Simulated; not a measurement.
# AlF2 (sextet): one geometry, many settings

Aim: run AlF2 (sextet) at one geometry under a spread of methods and options, and see what each costs and gives.

The runs use an electronic-structure code, Gaussian basis; the settings change from run to run.

43 further runs of the same task are left out: 16 for a known fault of the program, 17 that didn't finish, 10 set aside as unsound or not needed.

### Step 1. What is computed

The geometry is a PBE0/def2-TZVP stationary point (not a proven minimum) of the parent state, kept for this charge and spin.

3 atoms, charge 0, spin multiplicity 6.

Atoms are counted from 1 here; the program's logs count them from 0.

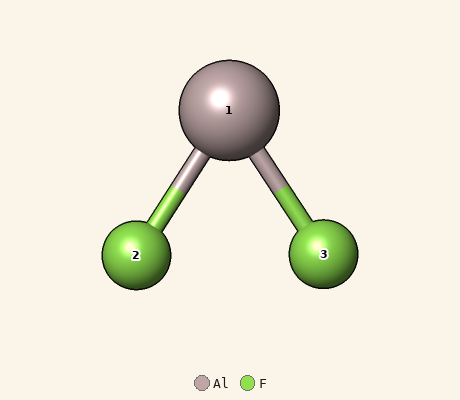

The structure; aluminium light grey, fluorine green; atoms are numbered from 1 in the order of the file.

### Step 2. BCCD(T)/6-31G*

in.yaml reads:

```yaml
crystal:
  periodic: [false, false, false]
  atoms:
    - {symbol: Al, position_ang: [0.000000, -0.888930, -0.000475]}
    - {symbol: F, position_ang: [0.000000, 0.631755, -0.984846]}
    - {symbol: F, position_ang: [0.000000, 0.630704, 0.985520]}
basis:
  gaussian: {orbitals: "6-31G*"}
magnetization: {spin_polarized: false, initial_magnetization: 5}
hamiltonian: {xc: {name: PBE0}}
correlation: {method: bccd_t, electrons: valence, diis_vectors: 1}
scf: {lower_state_search: off}
```

Launch:

```sh
> dft run in.yaml --threads 1 --pin off --events-out ev --progress --plain --max-ram 2393MiB
```

The program printed, shortened:

```text
Functional definition: PBE0
  name "PBE0"
  cite "Adamo & Barone, J. Chem. Phys. 110, 6158 (1999) doi:10.1063/1.478522"
  cite "Perdew, Burke & Ernzerhof, Phys. Rev. Lett. 77, 3865 (1996) doi:10.1103/PhysRevLett.77.3865"
  parent pbe
[...]
415 factors; integrals over basis functions are off by at most 8.8e-4 eV
[...]
mean field -12007.74865960 eV, -441.2766240961 hartree, gradient 6.2e-7 eV, S^2 8.750000; 0 other end points of the search recorded, 0 dependent functions left out
7 core orbitals not correlated: weight in the atoms' cores, before any rotation towards them, 1.000 or more for the frozen orbitals, at most 0.000 for the correlated occupied ones
reference -11978.76134172 eV, -440.2113598122 hartree; 11, 6 occupied and 31, 36 virtual orbitals, 415 factors
second order -13.01507250 eV of doubles, -0.68150888 eV of singles
cycle   1  -11.15245317 eV  change    -1.8e0 eV  update   8.2e-2
[...]
cycle  41  -12.47242962 eV  change   -3.0e-6 eV  update   3.9e-6
perturbative correction -0.76728484 eV, -0.0281971978 hartree
WARN: these amplitudes may be one of several solutions (largest doubles amplitude 0.40, level shift 17.10 eV)
Total energy: -11992.00105618 eV, -440.6979103444 hartree
Checks for a lower state left out: stability, starts, cluster_reference, orbital_swaps, neighbouring_geometries, increment
```

Run time: 4.9 s. Hardware: 1 thread of Arm Neoverse V2, shared host.

From the report: correlation -13.2397 eV; largest double amplitude 0.40. The report flags that the cluster equations may have other roots.

### Step 3. CCSDT(Q) on ROHF/STO-3G

in.yaml reads:

```yaml
crystal:
  periodic: [false, false, false]
  atoms:
    - {symbol: Al, position_ang: [0.000000, -0.888930, -0.000475]}
    - {symbol: F, position_ang: [0.000000, 0.631755, -0.984846]}
    - {symbol: F, position_ang: [0.000000, 0.630704, 0.985520]}
basis:
  gaussian: {orbitals: STO-3G}
magnetization: {spin_polarized: false, initial_magnetization: 5}
correlation: {method: ccsdt_q, electrons: outside_noble_gas}
scf: {lower_state_search: full}
```

Launched as before.

The program printed:

```text
Functional definition: HF
  name "HF"
  cite "Fock, Z. Phys. 61, 126 (1930) doi:10.1007/BF01340294"
  parent pbe
  exchange = exact_x
  correlation = 0
333 factors; integrals over basis functions are off by at most 3.1e-8 eV
mean field evaluation 1: about -11818.7570 eV, gradient 1.2e1 eV
mean field evaluation 2: about -11818.8699 eV, gradient 1.2e1 eV
mean field evaluation 4: about -11820.1735 eV, gradient 3.6e-1 eV
mean field evaluation 8: about -11820.1798 eV, gradient 2.9e-2 eV
mean field evaluation 16: about -11825.3040 eV, gradient 3.3e0 eV
mean field evaluation 32: about -11820.1798 eV, gradient 2.8e-3 eV
mean field evaluation 64: about -11825.5534 eV, gradient 1.5e-1 eV
mean field evaluation 96: about -11825.5679 eV, gradient 1.1e-1 eV
mean field evaluation 128: about -11825.5150 eV, gradient 1.3e0 eV
mean field evaluation 160: about -11825.6136 eV, gradient 6.1e-2 eV
mean field evaluation 192: about -11821.2596 eV, gradient 1.2e1 eV
mean field evaluation 224: about -11819.1465 eV, gradient 4.7e-1 eV
mean field evaluation 256: about -11791.1810 eV, gradient 7.4e1 eV
mean field evaluation 288: about -11772.0001 eV, gradient 4.3e1 eV
mean field evaluation 320: about -11814.0286 eV, gradient 2.3e1 eV
mean field evaluation 352: about -11818.5243 eV, gradient 1.3e1 eV
mean field evaluation 384: about -11825.5566 eV, gradient 6.5e-1 eV
mean field evaluation 416: about -11815.9355 eV, gradient 5.6e0 eV
mean field evaluation 448: about -11825.5538 eV, gradient 3.4e-2 eV
mean field evaluation 480: about -11825.6370 eV, gradient 3.4e-1 eV
mean field evaluation 512: about -11825.5367 eV, gradient 3.0e-1 eV
mean field evaluation 544: about -11820.0624 eV, gradient 4.5e-4 eV
mean field evaluation 576: about -11819.1358 eV, gradient 5.9e-3 eV
mean field evaluation 608: about -11817.5481 eV, gradient 3.0e-2 eV
mean field evaluation 640: about -11816.3864 eV, gradient 8.4e-5 eV
mean field evaluation 672: about -11815.7831 eV, gradient 3.5e0 eV
mean field evaluation 704: about -11825.2399 eV, gradient 1.2e-1 eV
mean field evaluation 736: about -11825.3540 eV, gradient 2.8e-6 eV
mean field -11825.64083153 eV, -434.5842848514 hartree, gradient 6.6e-7 eV, S^2 8.750000; 32 other end points of the search recorded, 0 dependent functions left out
mean field evaluation 768: about -11825.6512 eV, gradient 2.1e-2 eV
mean field evaluation 800: about -11824.3042 eV, gradient 3.7e0 eV
mean field evaluation 832: about -11825.6526 eV, gradient 2.6e-3 eV
mean field evaluation 864: about -11825.6512 eV, gradient 2.6e-4 eV
determinant -11825.64083153 eV, -434.5842848514 hartree, with singles and doubles -11825.79415847 eV, -434.5899195126 hartree
determinant -11825.61504515 eV, -434.5833372195 hartree, with singles and doubles -11825.76970364 eV, -434.5890208141 hartree
determinant -11825.55351684 eV, -434.5810760958 hartree, with singles and doubles -11825.69229695 eV, -434.5861761708 hartree
determinant -11825.35399559 eV, -434.5737438251 hartree, with singles and doubles -11825.48072238 eV, -434.5784009489 hartree
determinant -11824.70309634 eV, -434.5498237190 hartree, with singles and doubles -11824.86617272 eV, -434.5558166653 hartree
determinant -11824.50705312 eV, -434.5426192636 hartree, with singles and doubles -11824.63039755 eV, -434.5471520877 hartree
determinant -11823.39989170 eV, -434.5019318315 hartree, with singles and doubles -11823.48630153 eV, -434.5051073344 hartree
determinant -11821.46535249 eV, -434.4308388271 hartree, with singles and doubles -11821.56334637 eV, -434.4344400358 hartree
determinant -11820.17982303 eV, -434.3835964908 hartree, with singles and doubles -11824.40721098 eV, -434.5389501325 hartree
determinant -11825.64083153 eV, -434.5842848514 hartree, with singles and doubles -11825.88325136 eV, -434.5931936160 hartree
determinant -11825.61504515 eV, -434.5833372195 hartree, with singles and doubles -11825.88469928 eV, -434.5932468259 hartree
determinant -11825.55351684 eV, -434.5810760958 hartree, with singles and doubles -11825.69527464 eV, -434.5862855989 hartree
determinant -11825.35399559 eV, -434.5737438251 hartree, with singles and doubles -11825.47926906 eV, -434.5783475402 hartree
mean field evaluation 896: about -11825.0361 eV, gradient 5.3e0 eV
7 core orbitals not correlated: weight in the atoms' cores, before any rotation towards them, 1.000 or more for the frozen orbitals, at most 0.000 for the correlated occupied ones
reference -11825.64083153 eV, -434.5842848514 hartree; 11, 6 occupied and 1, 6 virtual orbitals, 333 factors
second order -0.10688055 eV of doubles, -0.00733834 eV of singles
cycle   1  -0.13018081 eV  change   -1.6e-2 eV  update   1.4e-2
cycle   2  -0.14775238 eV  change   -1.8e-2 eV  update   8.2e-3
cycle   3  -0.15119228 eV  change   -3.4e-3 eV  update   4.5e-3
cycle   4  -0.15349877 eV  change   -2.3e-3 eV  update   3.4e-3
cycle   5  -0.15489907 eV  change   -1.4e-3 eV  update   3.0e-3
cycle   6  -0.15619259 eV  change   -1.3e-3 eV  update   2.8e-3
cycle   7  -0.15722548 eV  change   -1.0e-3 eV  update   2.7e-3
cycle   8  -0.15834354 eV  change   -1.1e-3 eV  update   2.7e-3
cycle   9  -0.16127314 eV  change   -2.9e-3 eV  update   2.7e-3
cycle  10  -0.16552235 eV  change   -4.2e-3 eV  update   2.6e-3
cycle  11  -0.17086068 eV  change   -5.3e-3 eV  update   2.6e-3
cycle  12  -0.17470955 eV  change   -3.8e-3 eV  update   2.5e-3
cycle  13  -0.17838349 eV  change   -3.7e-3 eV  update   2.5e-3
cycle  14  -0.18254433 eV  change   -4.2e-3 eV  update   2.5e-3
cycle  15  -0.18903565 eV  change   -6.5e-3 eV  update   2.4e-3
cycle  16  -0.20016680 eV  change   -1.1e-2 eV  update   2.4e-3
cycle  17  -0.21952944 eV  change   -1.9e-2 eV  update   2.2e-3
cycle  18  -0.24168074 eV  change   -2.2e-2 eV  update   1.9e-3
cycle  19  -0.25322289 eV  change   -1.2e-2 eV  update   1.5e-3
cycle  20  -0.26290559 eV  change   -9.7e-3 eV  update   1.0e-3
cycle  21  -0.26045833 eV  change    2.4e-3 eV  update   8.3e-4
cycle  22  -0.26683126 eV  change   -6.4e-3 eV  update   7.1e-4
cycle  23  -0.26359303 eV  change    3.2e-3 eV  update   6.4e-4
cycle  24  -0.26709925 eV  change   -3.5e-3 eV  update   5.6e-4
cycle  25  -0.26730417 eV  change   -2.0e-4 eV  update   4.9e-4
cycle  26  -0.26838229 eV  change   -1.1e-3 eV  update   4.3e-4
cycle  27  -0.26717681 eV  change    1.2e-3 eV  update   3.4e-4
cycle  28  -0.26689766 eV  change    2.8e-4 eV  update   2.2e-4
cycle  29  -0.26664165 eV  change    2.6e-4 eV  update   1.5e-4
cycle  30  -0.26654138 eV  change    1.0e-4 eV  update   1.1e-4
cycle  31  -0.26629833 eV  change    2.4e-4 eV  update   8.7e-5
cycle  32  -0.26632324 eV  change   -2.5e-5 eV  update   6.7e-5
cycle  33  -0.26632019 eV  change    3.1e-6 eV  update   4.3e-5
cycle  34  -0.26635697 eV  change   -3.7e-5 eV  update   3.0e-5
cycle  35  -0.26634935 eV  change    7.6e-6 eV  update   2.1e-5
cycle  36  -0.26634563 eV  change    3.7e-6 eV  update   1.7e-5
cycle  37  -0.26633913 eV  change    6.5e-6 eV  update   1.3e-5
cycle  38  -0.26632037 eV  change    1.9e-5 eV  update   9.8e-6
cycle  39  -0.26630102 eV  change    1.9e-5 eV  update   8.4e-6
cycle  40  -0.26627891 eV  change    2.2e-5 eV  update   7.6e-6
cycle  41  -0.26624751 eV  change    3.1e-5 eV  update   6.6e-6
cycle  42  -0.26623507 eV  change    1.2e-5 eV  update   5.7e-6
cycle  43  -0.26623302 eV  change    2.1e-6 eV  update   4.8e-6
cycle  44  -0.26623660 eV  change   -3.6e-6 eV  update   4.1e-6
cycle  45  -0.26624209 eV  change   -5.5e-6 eV  update   3.2e-6
cycle  46  -0.26625326 eV  change   -1.1e-5 eV  update   2.7e-6
cycle  47  -0.26626489 eV  change   -1.2e-5 eV  update   1.9e-6
cycle  48  -0.26626880 eV  change   -3.9e-6 eV  update   1.2e-6
cycle  49  -0.26626862 eV  change    1.8e-7 eV  update   9.5e-7
cycle  50  -0.26627050 eV  change   -1.9e-6 eV  update   7.9e-7
cycle  51  -0.26627357 eV  change   -3.1e-6 eV  update   7.1e-7
cycle  52  -0.26627578 eV  change   -2.2e-6 eV  update   5.7e-7
cycle  53  -0.26627599 eV  change   -2.1e-7 eV  update   4.4e-7
cycle  54  -0.26627830 eV  change   -2.3e-6 eV  update   4.1e-7
cycle  55  -0.26627967 eV  change   -1.4e-6 eV  update   3.4e-7
cycle  56  -0.26628404 eV  change   -4.4e-6 eV  update   3.1e-7
cycle  57  -0.26628426 eV  change   -2.2e-7 eV  update   2.3e-7
cycle  58  -0.26628185 eV  change    2.4e-6 eV  update   2.3e-7
cycle  59  -0.26628201 eV  change   -1.5e-7 eV  update   1.5e-7
perturbative correction -0.00059598 eV, -0.0000219017 hartree
WARN: these amplitudes may be one of several solutions (largest doubles amplitude 0.74, level shift 0.00 eV)
Total energy: -11825.90770951 eV, -434.5940924365 hartree
```

Wall time 2.7 s (1 thread of Arm Neoverse V2, shared host).

From the report: correlation -0.2669 eV; T1 0.040; largest double amplitude 0.74. The report flags that the cluster equations may have other roots.

### Step 4. NEVPT2(5,8)/6-31G

in.yaml reads:

```yaml
crystal:
  periodic: [false, false, false]
  atoms:
    - {symbol: Al, position_ang: [0.000000, -0.888930, -0.000475]}
    - {symbol: F, position_ang: [0.000000, 0.631755, -0.984846]}
    - {symbol: F, position_ang: [0.000000, 0.630704, 0.985520]}
basis:
  gaussian: {orbitals: 6-31G}
magnetization: {spin_polarized: false, initial_magnetization: 5}
hamiltonian: {pseudopotentials: {relativity: scalar}}
correlation: {method: sc_nevpt2, electrons: valence, active_space: {window: {electrons: 5, orbitals: 8}}}
```

Same command.

The program printed, shortened:

```text
Functional definition: HF
  name "HF"
  cite "Fock, Z. Phys. 61, 126 (1930) doi:10.1007/BF01340294"
  parent pbe
[...]
298 factors; integrals over basis functions are off by at most 2.2e-4 eV
[...]
mean field -11997.99770827 eV, -440.9182832439 hartree, gradient 2.4e-6 eV, S^2 8.750000; 23 other end points of the search recorded, 0 dependent functions left out
reference -11997.84983854 eV, -440.9128491315 hartree; 18, 13 occupied and 13, 18 virtual orbitals, 298 factors
state -11998.07913557 eV, -440.9212756422 hartree
state -11998.07913557 eV, -440.9212756422 hartree; corrected -12002.59107703 eV, -441.0870864325 hartree
Total energy: -12002.59107703 eV, -441.0870864325 hartree
Relativity: scalar
```

It took 6.5 s on 1 thread of Arm Neoverse V2, shared host.

From the report: 31 determinants; active occupations 1.00, 1.00, 1.00, 1.00, 1.00, 0.00, 0.00, 0.00.

### Step 5. CCSD(T)/cc-pVDZ

in.yaml reads:

```yaml
crystal:
  periodic: [false, false, false]
  atoms:
    - {symbol: Al, position_ang: [0.000000, -0.888930, -0.000475]}
    - {symbol: F, position_ang: [0.000000, 0.631755, -0.984846]}
    - {symbol: F, position_ang: [0.000000, 0.630704, 0.985520]}
basis:
  gaussian: {orbitals: cc-pVDZ}
magnetization: {spin_polarized: false, initial_magnetization: 5}
hamiltonian: {xc: {name: PBE}}
correlation: {method: ccsd_t, electrons: outside_noble_gas}
output: {forces: true}
```

Same command.

The program printed, shortened:

```text
Functional definition: PBE
  name "PBE"
  cite "Perdew, Burke & Ernzerhof, Phys. Rev. Lett. 77, 3865 (1996) doi:10.1103/PhysRevLett.77.3865"
  parent pbe
[...]
443 factors; integrals over basis functions are off by at most 5.4e-4 eV
[...]
mean field -12008.66333430 eV, -441.3102377710 hartree, gradient 6.2e-7 eV, S^2 8.750000; 12 other end points of the search recorded, 0 dependent functions left out
[...]
7 core orbitals not correlated: weight in the atoms' cores, before any rotation towards them, 1.000 or more for the frozen orbitals, at most 0.000 for the correlated occupied ones
reference -11979.09937837 eV, -440.2237824299 hartree; 11, 6 occupied and 28, 33 virtual orbitals, 443 factors
second order -14.18827493 eV of doubles, -0.83260074 eV of singles
cycle   1  -12.29795840 eV  change    -1.8e0 eV  update   8.2e-2
[...]
cycle  29  -13.59916296 eV  change    1.1e-6 eV  update   1.0e-7
perturbative correction -0.82945610 eV, -0.0304819495 hartree
WARN: these amplitudes may be one of several solutions (largest doubles amplitude 0.39, level shift 17.15 eV)
[...]
Total energy: -11993.52799743 eV, -440.7540244005 hartree
Atom 0 at     0.000000    -0.888930    -0.000475 Å, force     0.000000    -8.705331    -0.004646 eV/Å
Atom 1 at     0.000000     0.631755    -0.984846 Å, force     0.000000     4.353913    -2.334494 eV/Å
Atom 2 at     0.000000     0.630704     0.985520 Å, force     0.000000     4.351419     2.339140 eV/Å
Dipole moment:     0.000000     0.837331     0.000447 e Å
```

Run time: 21 s. Hardware: 1 thread of Arm Neoverse V2, shared host.

From the report: correlation -14.4286 eV; T1 0.017; largest double amplitude 0.39. The orbitals are Kohn-Sham ones, so correlation energy and T1 don't compare with those on Hartree-Fock orbitals. The report flags that the cluster equations may have other roots.

### Step 6. CCSD(T) on UHF/cc-pVDZ

in.yaml, as its differences from that of step 5:

```diff
@@ -8,5 +8,4 @@
   gaussian: {orbitals: cc-pVDZ}
-magnetization: {spin_polarized: false, initial_magnetization: 5}
-hamiltonian: {xc: {name: PBE}}
+magnetization: {spin_polarized: true, initial_magnetization: 5}
 correlation: {method: ccsd_t, electrons: outside_noble_gas}
-output: {forces: true}
+accuracy: high
```

Same command.

The program printed, shortened:

```text
Functional definition: HF
  name "HF"
  cite "Fock, Z. Phys. 61, 126 (1930) doi:10.1007/BF01340294"
  parent pbe
[...]
914 factors; integrals over basis functions are off by at most 2.5e-9 eV
[...]
mean field -11984.42903980 eV, -440.4196438747 hartree, gradient 1.5e-8 eV, S^2 8.756907; 29 other end points of the search recorded, 0 dependent functions left out
determinant -11984.42903980 eV, -440.4196438747 hartree, with singles and doubles -11993.43523710 eV, -440.7506155209 hartree
determinant -11984.26674955 eV, -440.4136798180 hartree, with singles and doubles -11993.16864675 eV, -440.7408185063 hartree
determinant -11983.95608591 eV, -440.4022631400 hartree, with singles and doubles -11992.81942606 eV, -440.7279848827 hartree
determinant -11983.35407351 eV, -440.3801395924 hartree, with singles and doubles -11992.38861666 eV, -440.7121529293 hartree
[...]
determinant -11984.42903980 eV, -440.4196438747 hartree, with singles and doubles -11993.45090239 eV, -440.7511912098 hartree
determinant -11984.26674955 eV, -440.4136798180 hartree, with singles and doubles -11993.17113758 eV, -440.7409100427 hartree
determinant -11980.46474054 eV, -440.2739585643 hartree, with singles and doubles -11992.87512805 eV, -440.7300318932 hartree
7 core orbitals not correlated: weight in the atoms' cores, before any rotation towards them, 1.000 or more for the frozen orbitals, at most 0.000 for the correlated occupied ones
reference -11984.42903980 eV, -440.4196438747 hartree; 11, 6 occupied and 28, 33 virtual orbitals, 914 factors
second order -8.24815285 eV of doubles, -0.00000000 eV of singles
cycle   1  -9.02185856 eV  change    4.0e-6 eV  update   5.9e-6
[...]
cycle  26  -9.02184263 eV  change  -7.3e-10 eV  update   2.0e-9
perturbative correction -0.12601821 eV, -0.0046310840 hartree
Total energy: -11993.57690064 eV, -440.7558215601 hartree
```

Wall time 30 s (1 thread of Arm Neoverse V2, shared host).

From the report: ⟨S²⟩ of the determinant 8.757 (pure sextet: 8.75); correlation -9.1479 eV; T1 0.020; largest double amplitude 0.06.

### Step 7. All runs side by side

 † marks a result that the program doubts.

```csv
level,correlated,functions,energy (eV),time
BCCD(T)/6-31G* (on PBE0 orbitals) †,valence,49,-11992.0011,4.9 s
CCSDT(Q) on ROHF/STO-3G †,outside noble gas,19,-11825.9077,2.7 s
"NEVPT2(5,8)/6-31G (relativity set)",valence,31,-12002.5911,6.5 s
CCSD(T)/cc-pVDZ (on PBE orbitals) †,outside noble gas,46,-11993.5280,21 s
CCSD(T) on UHF/cc-pVDZ,outside noble gas,46,-11993.5769,30 s
```

### Step 8. Outcome

| quantity | value |
| --- | --- |
| runs | 5 |
| quickest | CCSDT(Q) on ROHF/STO-3G †, 2.7 s |
| slowest | CCSD(T) on UHF/cc-pVDZ, 30 s |

What this shows: Total energies in different bases, with other cores or another treatment of relativity can't be set against each other. CCSD(T) on UHF/cc-pVDZ took 11 times as long as CCSDT(Q) on ROHF/STO-3G †; the jobs differ in more than the method.
